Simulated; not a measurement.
Geometry relaxation, with input and output: Cu (part 1 of 2)

System: Cu (1 atom in the cell).
Method: DFT r2SCAN, scalar-relativistic, plane waves, PAW, no spin polarisation.

The structure was made by swapping elements on the sites of another compound; it need not be a known phase. It belongs to a series of runs on one base structure; here: Ag -> Cu on all its sites, cell and atoms relaxed. Figures and captions count atoms from 1; the log counts them from 0 in places.

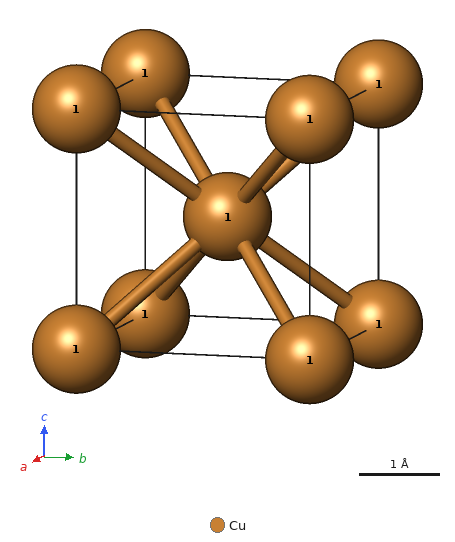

The input geometry (ball-and-stick view of the cell 2 times as large as that of the calculation, set on its symmetry axes, seen slightly off an axis; atoms are numbered from 1 in the order of the input).

**Input file**
```yaml
crystal:
  lattice:
    - [-1.5334999578, 1.5334999578, 1.5334999578]
    - [1.5334999578, -1.5334999578, 1.5334999578]
    - [1.5334999578, 1.5334999578, -1.5334999578]
  atoms:
    - { symbol: Cu, position: [0.0, 0.0, 0.0] }
basis:
  ecutwfc: 500
kpoints:
  mp_grid: { grid: [10, 10, 10] }
hamiltonian:
  xc: r2scan
scf:
  occupations: { method: gaussian, width: 0.1 }
output:
  forces: true
  stress: true
  eigenvalues: true
relax:
  adjacent_minimum: "off"
  f_tol: 0.05
  max_steps: 60
  cell: { stress_tol: 0.5 }
```

Machine: 1 thread of Arm Neoverse V2, 24 GiB of memory available, shared host.

Launch command:
```bash
dft run input.yaml --threads 1 --pin off --max-ram 2560MiB --backend cpu --events-out ev --progress --plain --runs-dir out
```

**The program's output**
```
Engine: dft, aarch64-unknown-linux-gnu
Pseudopotentials: kind: paw
Pseudopotential: Cu, paw, valence charge 19, recommended cutoff 500 eV (meta_gga), Cu.paw
Functional definition: r2SCAN
  parameter k0 = 0.174
  parameter k1 = 0.065
  parameter a1 = 4.9479
  exchange = r2scan_x(k0 = k0, k1 = k1, a1 = a1)
  correlation = r2scan_c
Crystal: 1 atoms, lattice volume = 14.425 Å³
Basis set: ecut = 500 eV, 369 PW (Γ), exchange–correlation on 80×80×80 points (64 copies of the dense FFT grid, shifted against one another)
Bands: 14, of which v1, the nominal top of the filled ones, is band 10 counted from 1 (9 counted from 0)
Symmetry: 48 space group operations
Space group: Im-3m (ITA 229), of the structure as read, at distance tolerance 2.4e-5 Å
k-points: 47 of 1000
Non-local potential: Cu, projectors of the file, l = 0: 3, l = 1: 2, l = 2: 3, l = 3: 1
PAW form: soft (Blöchl's): semilocal exchange-correlation on the pseudo side does not see the compensation charge
PAW frozen core: Cu, regenerated for the run's functional (the file was generated under x = pbe(κ = 0.804, μ = 0.2195149727645171), c = pbe(β = 0.06672455060314922))
PAW one-centre angular grid: Cu, 590 points (default); XC on 160 Gauss nodes
Initial density: superposition of atomic densities (neutral atoms: chi_scale 0, normalization atom), corrected by the library's trained network
Initial wavefunctions: pseudopotential atomic-orbital guess
Functional: x = r2scan, c = r2scan; τ floored in thin density (d = 2e-4 eV/Å³)
SCF iter   1: F=—  HF=-6630.963391 eV  |F-HF|=—  |Δ(HF+E_count)|=         —  Δρ=4.06e-2  dr2=1.36e-1  dr2_τ=1.32e-3  ethr=1.77e-3  ⟨swp⟩=5.5  Hψ=3243  notcnv=0
preconditioner: auto → none  [metal: Δε(μ)=0.057 eV  Ē_g=15.895 eV  σ=0.100 eV  W_gap=0.31  n_scr=0 (ndim 8)  ℏωp=32.4 eV  f_vac=0.000  D(μ)=1.07/eV (n_scr^D=12)]
SCF iter   2: F=—  HF=-6630.997696 eV  |F-HF|=—  |Δ(HF+E_count)|=   3.43e-2  Δρ=5.28e-2  dr2=2.30e-1  dr2_τ=1.38e-3  ethr=7.16e-4  ⟨swp⟩=2.1  Hψ=1466  notcnv=0  defer=19
SCF iter   3: F=—  HF=-6630.943024 eV  |F-HF|=—  |Δ(HF+E_count)|=   5.47e-2  Δρ=8.88e-3  dr2=6.35e-3  dr2_τ=1.50e-4  ethr=7.16e-4  ⟨swp⟩=2.1  Hψ=1091  notcnv=0  defer=19
SCF iter   4: F=—  HF=-6630.941165 eV  |F-HF|=—  |Δ(HF+E_count)|=   1.86e-3  Δρ=4.22e-3  dr2=1.70e-3  dr2_τ=1.07e-5  ethr=3.34e-5  ⟨swp⟩=2.2  Hψ=1096  notcnv=0  defer=19
SCF iter   5: F=—  HF=-6630.940916 eV  |F-HF|=—  |Δ(HF+E_count)|=   2.49e-4  Δρ=4.51e-4  dr2=2.82e-5  dr2_τ=1.17e-7  ethr=8.96e-6  ⟨swp⟩=1.7  Hψ=775  notcnv=0  defer=19
SCF iter   6: F=—  HF=-6630.940921 eV  |F-HF|=—  |Δ(HF+E_count)|=   5.70e-6  Δρ=2.09e-4  dr2=3.63e-6  dr2_τ=2.32e-8  ethr=1.48e-7  ⟨swp⟩=2.0  Hψ=898  notcnv=0  defer=19
SCF iter   7: F=—  HF=-6630.940921 eV  |F-HF|=—  |Δ(HF+E_count)|=   3.28e-7  Δρ=5.37e-5  dr2=2.40e-7  dr2_τ=2.61e-9  ethr=1.91e-8  ⟨swp⟩=1.7  Hψ=787  notcnv=0  defer=19
SCF iter   8: F=-6630.940921 eV  HF=-6630.940921 eV  |F-HF|=3.82e-11  |Δ(HF+E_count)|=   1.94e-8  Δρ=7.74e-7  dr2=5.86e-11  dr2_τ=3.08e-11  ethr=5.26e-10  ⟨swp⟩=6.0  Hψ=2703  notcnv=0
SCF 1 converged in 8 iterations: F = -6630.940921 eV  dr2 = 5.86e-11
  greatest PAW one-centre occupation: 1.000 electrons in one spin orbital (limit 2), on the Cu atom at site 0 (counted from 0), in its partial waves of l = 0
relax step   1: F+E_penalty+E_count = -6630.94092103 eV  Δ(F+E_penalty+E_count) = +0.000e0 eV  max|allowed force component| = 0.000e0 eV/Å  Δτ_max = 0.0000 Å  P = -20.372 GPa  Ω = 14.425 Å³  (8 SCF iters, dr2 threshold 1.00e-7 eV, accepted)
Crystal: 1 atoms, lattice volume = 12.391 Å³
Basis set: ecut = 500 eV, 321 PW (Γ), exchange–correlation on 80×80×80 points (64 copies of the dense FFT grid, shifted against one another)
Initial density: handed on by an earlier stage of this run
Initial wavefunctions: those handed on with the density
iter 1 solved again at ethr=1.50e-3 eV; its pass at ethr=3.10e-3 eV (dr2=2.85e-1 eV) is discarded
SCF iter   1: F=—  HF=-6630.831630 eV  |F-HF|=—  |Δ(HF+E_count)|=         —  Δρ=6.13e-2  dr2=2.86e-1  dr2_τ=2.27e-1  ethr=1.50e-3  ⟨swp⟩=1.0  Hψ=4410  notcnv=0
preconditioner: auto → none  [metal: Δε(μ)=0.040 eV  Ē_g=17.277 eV  σ=0.100 eV  W_gap=0.21  n_scr=0 (ndim 8)  ℏωp=35.0 eV  f_vac=0.000  D(μ)=0.81/eV (n_scr^D=12)]
SCF iter   2: F=—  HF=-6631.264938 eV  |F-HF|=—  |Δ(HF+E_count)|=   4.33e-1  Δρ=7.98e-2  dr2=4.16e-1  dr2_τ=2.59e-3  ethr=1.50e-3  ⟨swp⟩=2.5  Hψ=1249  notcnv=0
SCF iter   3: F=—  HF=-6631.154515 eV  |F-HF|=—  |Δ(HF+E_count)|=   1.10e-1  Δρ=2.01e-2  dr2=2.29e-2  dr2_τ=2.97e-4  ethr=1.50e-3  ⟨swp⟩=2.0  Hψ=1220  notcnv=0  defer=19
SCF iter   4: F=—  HF=-6631.148605 eV  |F-HF|=—  |Δ(HF+E_count)|=   5.91e-3  Δρ=1.35e-3  dr2=2.06e-4  dr2_τ=5.21e-6  ethr=1.20e-4  ⟨swp⟩=2.0  Hψ=1081  notcnv=0  defer=19
SCF iter   5: F=—  HF=-6631.148764 eV  |F-HF|=—  |Δ(HF+E_count)|=   1.59e-4  Δρ=2.22e-3  dr2=3.01e-4  dr2_τ=1.04e-6  ethr=1.08e-6  ⟨swp⟩=2.1  Hψ=1123  notcnv=0  defer=19
SCF iter   6: F=—  HF=-6631.148746 eV  |F-HF|=—  |Δ(HF+E_count)|=   1.86e-5  Δρ=6.93e-4  dr2=3.08e-5  dr2_τ=1.48e-7  ethr=1.08e-6  ⟨swp⟩=2.3  Hψ=903  notcnv=0  defer=19
SCF iter   7: F=—  HF=-6631.148745 eV  |F-HF|=—  |Δ(HF+E_count)|=   4.92e-7  Δρ=6.81e-5  dr2=3.07e-7  dr2_τ=1.82e-9  ethr=1.62e-7  ⟨swp⟩=2.2  Hψ=883  notcnv=0  defer=19
SCF iter   8: F=—  HF=-6631.148745 eV  |F-HF|=—  |Δ(HF+E_count)|=   1.91e-8  Δρ=4.26e-5  dr2=1.22e-7  dr2_τ=5.88e-10  ethr=5.26e-10  ⟨swp⟩=5.6  Hψ=2873  notcnv=0
SCF iter   9: F=-6631.148745 eV  HF=-6631.148745 eV  |F-HF|=1.94e-9  |Δ(HF+E_count)|=   1.34e-8  Δρ=6.40e-6  dr2=2.78e-9  dr2_τ=1.60e-11  ethr=5.26e-10  ⟨swp⟩=3.4  Hψ=1814  notcnv=0
SCF 2 converged in 9 iterations: F = -6631.148745 eV  dr2 = 2.78e-9
relax step   2: F+E_penalty+E_count = -6631.14874508 eV  Δ(F+E_penalty+E_count) = -2.078e-1 eV  max|allowed force component| = 0.000e0 eV/Å  Δτ_max = 0.0000 Å  P = -10.161 GPa  Ω = 12.391 Å³  energy of the carried Pulay correction = +1.413e-3 eV  (9 SCF iters, dr2 threshold 1.00e-7 eV, accepted)
Crystal: 1 atoms, lattice volume = 10.872 Å³
Basis set: ecut = 500 eV, 249 PW (Γ), exchange–correlation on 80×80×80 points (64 copies of the dense FFT grid, shifted against one another)
iter 1 solved again at ethr=9.63e-4 eV; its pass at ethr=3.10e-3 eV (dr2=1.83e-1 eV) is discarded
SCF iter   1: F=—  HF=-6630.933896 eV  |F-HF|=—  |Δ(HF+E_count)|=         —  Δρ=5.29e-2  dr2=1.84e-1  dr2_τ=1.80e-1  ethr=9.63e-4  ⟨swp⟩=1.0  Hψ=4445  notcnv=0
preconditioner: auto → none  [metal: Δε(μ)=0.063 eV  Ē_g=18.851 eV  σ=0.100 eV  W_gap=0.34  n_scr=0 (ndim 8)  ℏωp=37.4 eV  f_vac=0.000  D(μ)=0.75/eV (n_scr^D=12)]
SCF iter   2: F=—  HF=-6631.227666 eV  |F-HF|=—  |Δ(HF+E_count)|=   2.94e-1  Δρ=6.21e-2  dr2=2.12e-1  dr2_τ=1.81e-3  ethr=9.63e-4  ⟨swp⟩=2.3  Hψ=1193  notcnv=0
SCF iter   3: F=—  HF=-6631.165120 eV  |F-HF|=—  |Δ(HF+E_count)|=   6.25e-2  Δρ=1.13e-2  dr2=5.31e-3  dr2_τ=5.36e-5  ethr=9.63e-4  ⟨swp⟩=2.0  Hψ=1217  notcnv=0  defer=19
SCF iter   4: F=—  HF=-6631.163632 eV  |F-HF|=—  |Δ(HF+E_count)|=   1.49e-3  Δρ=1.01e-3  dr2=8.45e-5  dr2_τ=3.01e-6  ethr=2.80e-5  ⟨swp⟩=2.1  Hψ=1120  notcnv=0  defer=19
SCF iter   5: F=—  HF=-6631.163890 eV  |F-HF|=—  |Δ(HF+E_count)|=   2.58e-4  Δρ=2.79e-3  dr2=4.13e-4  dr2_τ=1.37e-6  ethr=4.45e-7  ⟨swp⟩=2.0  Hψ=1086  notcnv=0  defer=19
SCF iter   6: F=—  HF=-6631.163842 eV  |F-HF|=—  |Δ(HF+E_count)|=   4.77e-5  Δρ=8.68e-4  dr2=4.15e-5  dr2_τ=1.75e-7  ethr=4.45e-7  ⟨swp⟩=2.0  Hψ=896  notcnv=0  defer=19
SCF iter   7: F=—  HF=-6631.163836 eV  |F-HF|=—  |Δ(HF+E_count)|=   5.74e-6  Δρ=9.28e-5  dr2=5.01e-7  dr2_τ=1.98e-9  ethr=2.19e-7  ⟨swp⟩=2.1  Hψ=899  notcnv=0  defer=19
SCF iter   8: F=-6631.163836 eV  HF=-6631.163836 eV  |F-HF|=6.02e-8  |Δ(HF+E_count)|=   3.00e-8  Δρ=3.69e-5  dr2=7.59e-8  dr2_τ=4.00e-10  ethr=5.26e-10  ⟨swp⟩=5.9  Hψ=3012  notcnv=0
SCF 3 converged in 8 iterations: F = -6631.163836 eV  dr2 = 7.59e-8
relax step   3: F+E_penalty+E_count = -6631.16383621 eV  Δ(F+E_penalty+E_count) = -1.509e-2 eV  max|allowed force component| = 0.000e0 eV/Å  Δτ_max = 0.0000 Å  P = +9.965 GPa  Ω = 10.872 Å³  energy of the carried Pulay correction = +2.617e-3 eV  (8 SCF iters, dr2 threshold 1.00e-7 eV, accepted)
Crystal: 1 atoms, lattice volume = 11.575 Å³
iter 1 solved again at ethr=3.73e-4 eV; its pass at ethr=3.10e-3 eV (dr2=7.08e-2 eV) is discarded
SCF iter   1: F=—  HF=-6631.129975 eV  |F-HF|=—  |Δ(HF+E_count)|=         —  Δρ=3.16e-2  dr2=7.11e-2  dr2_τ=4.59e-2  ethr=3.73e-4  ⟨swp⟩=1.0  Hψ=4312  notcnv=0
preconditioner: auto → none  [insulator: Δε(μ)=0.190 eV  Ē_g=18.366 eV  σ=0.100 eV  W_gap=0.77  n_scr=0 (ndim 8)  ℏωp=36.2 eV  f_vac=0.000  D(μ)=0.66/eV (n_scr^D=12)  ε∞_Penn≈4.9]
SCF iter   2: F=—  HF=-6631.213364 eV  |F-HF|=—  |Δ(HF+E_count)|=   8.34e-2  Δρ=4.46e-2  dr2=1.20e-1  dr2_τ=8.36e-4  ethr=3.73e-4  ⟨swp⟩=2.4  Hψ=1255  notcnv=0
SCF iter   3: F=—  HF=-6631.183760 eV  |F-HF|=—  |Δ(HF+E_count)|=   2.96e-2  Δρ=1.51e-2  dr2=1.26e-2  dr2_τ=1.68e-4  ethr=3.73e-4  ⟨swp⟩=2.0  Hψ=1208  notcnv=0  defer=17
SCF iter   4: F=—  HF=-6631.180421 eV  |F-HF|=—  |Δ(HF+E_count)|=   3.34e-3  Δρ=4.99e-4  dr2=8.74e-6  dr2_τ=3.89e-7  ethr=6.63e-5  ⟨swp⟩=2.0  Hψ=1073  notcnv=0  defer=18
SCF iter   5: F=—  HF=-6631.180496 eV  |F-HF|=—  |Δ(HF+E_count)|=   7.46e-5  Δρ=1.42e-3  dr2=1.18e-4  dr2_τ=2.89e-7  ethr=4.60e-8  ⟨swp⟩=2.0  Hψ=1088  notcnv=0  defer=18
SCF iter   6: F=—  HF=-6631.180488 eV  |F-HF|=—  |Δ(HF+E_count)|=   7.07e-6  Δρ=5.66e-4  dr2=2.05e-5  dr2_τ=5.65e-8  ethr=4.60e-8  ⟨swp⟩=2.0  Hψ=1086  notcnv=0  defer=18
SCF iter   7: F=—  HF=-6631.180485 eV  |F-HF|=—  |Δ(HF+E_count)|=   3.82e-6  Δρ=9.27e-5  dr2=5.60e-7  dr2_τ=1.63e-9  ethr=4.60e-8  ⟨swp⟩=2.0  Hψ=874  notcnv=0  defer=18
SCF iter   8: F=-6631.180485 eV  HF=-6631.180485 eV  |F-HF|=3.00e-9  |Δ(HF+E_count)|=   9.65e-8  Δρ=7.93e-6  dr2=4.54e-9  dr2_τ=3.73e-11  ethr=5.26e-10  ⟨swp⟩=5.9  Hψ=3100  notcnv=0
SCF 4 converged in 8 iterations: F = -6631.180485 eV  dr2 = 4.54e-9
```

The r2SCAN cell relaxation behind this needed 7.5 s (wall time) on one thread of Arm Neoverse V2. The machine was shared, and the program was a development build.
